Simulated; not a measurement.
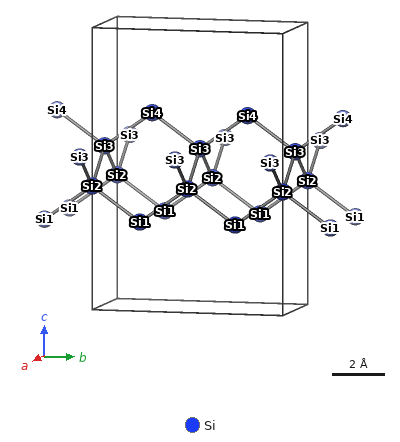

*The structure as given in the input (ball-and-stick view of the 1 × 2 repeat of the cell, with the vacuum cut short, seen slightly off an axis; neighbours outside the cell are drawn fainter; atoms are numbered from 1 in the order of the input).*

Near neighbours in the crystal (not all of them lie inside the picture): Si has 2 Si at 2.35 Å; Si has 4 Si at 2.35 Å.

Single-point calculation of Si

- system: Si (slab, 4 atoms in the cell)
- method: DFT, PBEsol, plane waves, PAW, no spin polarisation

The structure derives from an entry of the Crystallography Open Database. Figures and captions count atoms from 1; the log counts them from 0 in places.

### Log
```
Engine: dft, x86_64-unknown-linux-gnu
Pseudopotentials: kind: paw
Pseudopotential: Si, paw, valence charge 4, recommended cutoff 420 eV (normal), Si.paw
Functional definition: PBEsol
  exchange = pbesol_x
  correlation = pbesol_c
Crystal: 4 atoms, lattice volume = 281.520 Å³
Basis set: ecut = 420 eV, 5527 PW (Γ), exchange–correlation on 108×108×512 points (64 copies of the dense FFT grid, shifted against one another)
Bands: 12, of which v1, the nominal top of the filled ones, is band 8 counted from 1 (7 counted from 0)
Symmetry: 4 space group operations
k-points: 25 of 81
Non-local potential: Si, projectors of the file, l = 0: 2, l = 1: 2, l = 2: 2
PAW form: soft (Blöchl's): semilocal exchange-correlation on the pseudo side does not see the compensation charge
PAW frozen core: Si, regenerated for the run's functional, and the local potential with it (the file was generated under x = pbe(κ = 0.804, μ = 0.2195149727645171), c = pbe(β = 0.06672455060314922))
PAW one-centre angular grid: Si, 110 points (default); XC on 64 Gauss nodes
Initial density: superposition of atomic densities (neutral atoms: chi_scale 0, normalization atom), corrected by the library's trained network
Initial wavefunctions: pseudopotential atomic-orbital guess
Functional: x = pbesol(κ = 0.804, μ = 0.12345679012345678), c = pbesol(β = 0.046)
SCF iter   1: F=—  HF=-2482.072702 eV  |F-HF|=—  |Δ(HF+E_count)|=         —  Δρ=2.19e-3  dr2=2.47e-2  ethr=1.77e-3  p=0.000 e·Å  D=1.57e-14 V/Å  ΔV_dip=-0.00 eV  dr2_dipole=4.15e-8  V_vac-E_F(+/−)=5.29/5.29 eV  ⟨swp⟩=9.2  Hψ=2684  notcnv=0
efield: sawtooth ramp at fractional position 0.9800 (placed from the atoms, in the widest stretch of the axis that holds none; the zero of the levels goes with the place), width 0.0400; the density the first Hamiltonian is built on has a dipole p = 0.000 e·Å; the dipole correction subtracts the counter field D = 1.57e-14 V/Å, which shifts the + side's vacuum level by -0.00 eV against the − side's; the planar-averaged density in the ramp window peaks in size at 2.3e-5 e/Å³
preconditioner: auto → LDOS  [metal: Δε(μ)=0.030 eV  Ē_g=6.540 eV  σ=0.050 eV  W_gap=0.33  n_scr=22 (ndim 8)  ℏωp=8.9 eV  f_vac=0.558  D(μ)=3.40/eV (n_scr^D=8)  β→1.0]
SCF iter   2: F=—  HF=-2482.068688 eV  |F-HF|=—  |Δ(HF+E_count)|=   4.01e-3  Δρ=7.32e-4  dr2=4.61e-3  ethr=1.54e-4  p=-0.000 e·Å  D=-1.39e-5 V/Å  ΔV_dip=0.00 eV  dr2_dipole=3.65e-8  V_vac-E_F(+/−)=5.32/5.32 eV  ⟨swp⟩=3.0  Hψ=781  notcnv=0  defer=1
SCF iter   3: F=—  HF=-2482.068638 eV  |F-HF|=—  |Δ(HF+E_count)|=   4.98e-5  Δρ=3.39e-4  dr2=4.99e-4  ethr=2.88e-5  p=-0.000 e·Å  D=-9.26e-6 V/Å  ΔV_dip=0.00 eV  dr2_dipole=6.61e-10  V_vac-E_F(+/−)=5.31/5.31 eV  ⟨swp⟩=2.4  Hψ=459  notcnv=0  defer=1
SCF iter   4: F=—  HF=-2482.068544 eV  |F-HF|=—  |Δ(HF+E_count)|=   9.34e-5  Δρ=7.41e-5  dr2=4.47e-5  ethr=3.12e-6  p=-0.000 e·Å  D=-5.19e-6 V/Å  ΔV_dip=0.00 eV  dr2_dipole=2.21e-9  V_vac-E_F(+/−)=5.31/5.31 eV  ⟨swp⟩=2.3  Hψ=490  notcnv=0  defer=1
SCF iter   5: F=—  HF=-2482.068461 eV  |F-HF|=—  |Δ(HF+E_count)|=   8.34e-5  Δρ=1.52e-5  dr2=1.03e-6  ethr=2.80e-7  p=-0.000 e·Å  D=-2.79e-6 V/Å  ΔV_dip=0.00 eV  dr2_dipole=1.61e-11  V_vac-E_F(+/−)=5.31/5.31 eV  ⟨swp⟩=2.4  Hψ=451  notcnv=0  defer=1
SCF iter   6: F=-2482.068462 eV  HF=-2482.068462 eV  |F-HF|=1.09e-7  |Δ(HF+E_count)|=   5.80e-7  Δρ=3.71e-6  dr2=5.14e-8  ethr=6.25e-10  p=-0.000 e·Å  D=-1.75e-6 V/Å  ΔV_dip=0.00 eV  dr2_dipole=8.94e-11  V_vac-E_F(+/−)=5.31/5.31 eV  ⟨swp⟩=8.8  Hψ=1864  notcnv=0
SCF 1 converged in 6 iterations: F = -2482.068462 eV  dr2 = 5.14e-8
  greatest PAW one-centre occupation: 0.702 electrons in one spin orbital (limit 2), on the Si atom at site 3 (counted from 0), in its partial waves of l = 0
SCF converged after 6 iterations
Free energy (F): -2482.068462 eV
Harris-Foulkes:  -2482.068462 eV  (|F-HF|=1.09e-7)
Internal energy: -2482.064643 eV  (E = F + TS)
E sigma→0 (E₀):  -2482.066552 eV
Entropy (-TS):   -0.003819 eV (-0.955 meV/atom)
Fermi energy:    -2.063896 eV
Dipole field:    D = 0.000009 V/Å  (p = 0.000014 e·Å, saw-weighted, corrected)
Work function:   Φ+ = 5.3128 eV   Φ− = 5.3130 eV
Levels:          The Fermi level and band energies are counted from a zero that moves with the ramp; work functions are not
--- Per-component energies (eV) ---
  E_band       = -101.255295
  E_kinetic    = 151.722698
  E_local      = -2615.749634  (includes V_loc(G=0)·N_el)
  E_nonlocal   = 104.564495
  E_hartree    = 1223.375214
  E_xc         = -213.620393
  E_vxc        = -180.307622  (∫ρ·V_xc dr)
  E_paw        = -1994.076942  (= ΣΔE_a)
  E_vpaw       = -8.230933  (= ΣTr[D̂ρ^β])
  E_aug_tail   = 0.000027  (compensation charges beyond the density's cutoff)
  E_efield     = 0.000000  (sawtooth field / dipole correction)
  E_vefield    = 0.000000  (∫n·V_field dr)
  E_ewald      = 861.593651
  E_core_change = 0.126243  (= ΣΔE_core)
  E_smearing   = -0.003819  (= −TS)
  E_closure    = 0.000000  (closes the sum)
  Σ components = -2482.068462   (vs F -2482.068462, Δ=0.00e0)
--- Forces (eV/Å), atoms counted from 1 ---
  atom   1  Si     0.00000000     0.00000000     0.18326770
  atom   2  Si     0.00000000     0.00000000    -0.40106080
  atom   3  Si     0.00000000     0.00000000     0.40106276
  atom   4  Si     0.00000000     0.00000000    -0.18326778
  max |Σ_I F_I| component: 1.88e-6 eV/Å
--- Stress (GPa, compression-positive) ---
       -1.540545       0.000000       0.000000
        0.000000      -1.104747       0.000000
        0.000000       0.000000      -0.115030
  P = ⅓ Tr σ = -0.9201 GPa (-9.201 kbar)
--- Band table (eV; the first three rows and the last of 25) ---
  k-point 0: bands = ["-12.9827", "-10.7081", "-7.4705", "-3.9989", "-3.9022", "-3.6390", "-2.5232", "-1.6809", "-0.6777", "-0.4296", "-0.0981", "0.9224"]
  k-point 1: bands = ["-12.8802", "-10.5940", "-7.5651", "-4.5469", "-4.0241", "-3.8312", "-2.8487", "-1.5609", "-0.5784", "-0.2232", "0.5483", "1.1894"]
  k-point 2: bands = ["-12.5813", "-10.2543", "-8.0012", "-5.2292", "-5.1067", "-3.6335", "-2.7701", "-1.9446", "-0.2873", "0.0620", "0.9281", "1.3911"]
  k-point 24: bands = ["-10.0569", "-9.3455", "-8.5827", "-8.2975", "-5.2095", "-4.8754", "-3.2358", "-3.2006", "-2.1151", "-1.7798", "0.5991", "1.0779"]
```

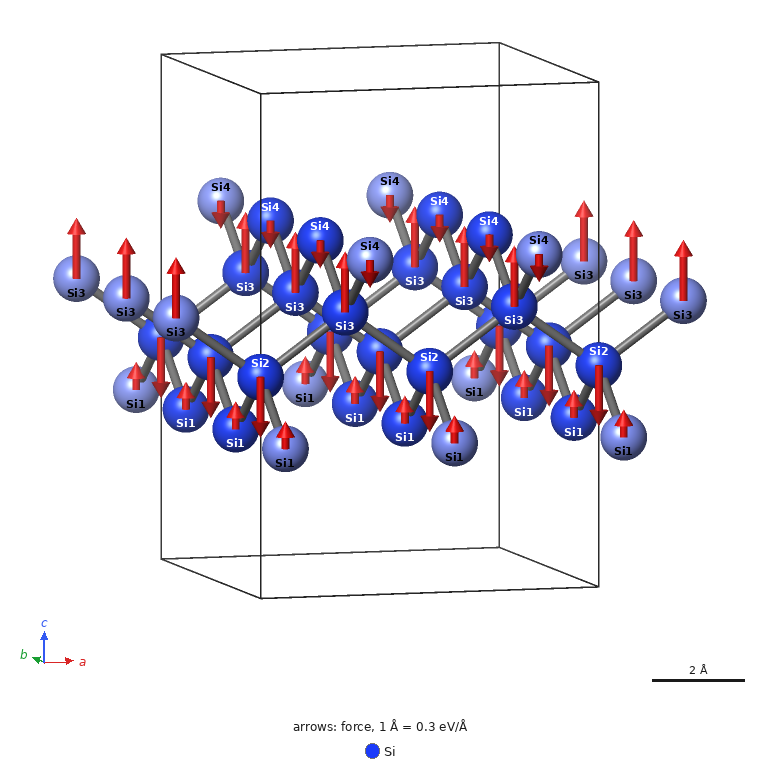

*Forces on the atoms as red arrows (ball-and-stick view of the 2 × 2 repeat of the cell, with the vacuum cut short, seen slightly off an axis; neighbours outside the cell are drawn fainter; atoms are numbered from 1 in the order of the input).*

The largest act on Si2, Si3 (0.40 eV/Å); Si1, Si4 (0.18 eV/Å). The geometry is not a stationary point of this energy.

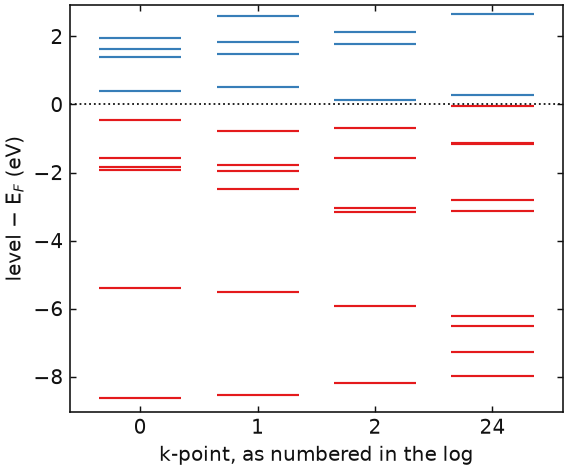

*Kohn–Sham levels near the Fermi level (dotted) at the few k-points that the log prints; levels within 0.02 eV of each other stand side by side.*

The system is metallic on the full mesh.

This output came from the following input.

### Input file
```yaml
crystal:
  lattice:
    - [3.8417168285, 0.0, 0.0]
    - [0.0, 3.8417168285, 0.0]
    - [0.0, 0.0, 19.0747560313]
  atoms:
    - { symbol: Si, position: [0.0, 0.5, 0.3931898257] }
    - { symbol: Si, position: [0.0, 0.0, 0.4643966086] }
    - { symbol: Si, position: [0.5, 0.0, 0.5356033914] }
    - { symbol: Si, position: [0.5, 0.5, 0.6068101743] }
basis:
  ecutwfc: 420
  xc_grid: 4
kpoints:
  mp_grid: { grid: [9, 9, 1] }
hamiltonian:
  xc: pbesol
scf:
  occupations: { method: gaussian, width: 0.05 }
  max_iter: 67
output:
  forces: true
  eigenvalues: true
  stress: true
efield:
  axis: 3
  dipole_correction: true
  ramp_width: 0.04
```

Command:
```bash
dft run input.yaml --threads 1 --pin off --max-ram 2560MiB --backend cpu --events-out ev --progress --plain --runs-dir out
```

### Key numbers

- outcome: converged
- electrons treated: 16
- free energy: −2482.0685 eV
- Fermi energy: −2.064 eV
- gap on the k-point mesh: none (metallic)
- largest force (length of the vector): 0.401 eV/Å
- hardware: 1 thread of Intel Xeon @ 2.50GHz (Skylake/Cascade Lake), 32 GiB of memory available, shared host
- wall time: 9.6 s
- peak memory: 0.66 GiB

### Notes

Settings chosen away from the usual ones: basis.xc_grid set to 4.
